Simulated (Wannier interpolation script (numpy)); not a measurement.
# The intrinsic spin Hall effect of LaP

LaP in the cubic space group Fm3̄m, a = 6.025 Å. Bands with spin–orbit coupling from PBE in the unnamed code were turned into Wannier functions on 4 × 4 × 4 k-points and interpolated to 72 × 72 × 72 for the sum, with Fermi occupations at 300 K. The component σ^z_xy gives the flow along x of spin along z when the field points along y; the unit is (ħ/e) S/cm, and numbers given in ħ/2e are twice as large. In this cubic crystal one number holds for every such set of perpendicular axes, up to the sign.

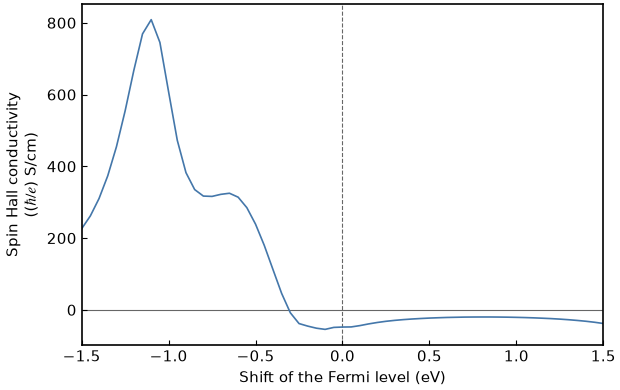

At the Fermi level the spin Hall conductivity is −48 (ħ/e) S/cm. Within 0.1 eV to either side it lies between −54 and −44 (ħ/e) S/cm. The sign changes at about −0.30 eV. The curve lies farthest from zero at −1.10 eV, with 809 (ħ/e) S/cm. The curve passes so near zero there that another potential could turn the sign. Small kinks in the curve can come from the finite mesh. The bands are held fixed while the Fermi level moves. Only the intrinsic part is computed, which comes from the bands of the perfect crystal; scattering at impurities adds to it in experiment.

The run (Wannier interpolation script, sums over meshes up to 72×72×72, PBE, spin-orbit, LaP, 2 atoms, k-mesh 4×4×4, cutoff 420 eV) took 54 s on 4 threads of Intel Xeon Platinum 8488C (Sapphire Rapids), shared host. The earlier runs whose files it reads are not counted.
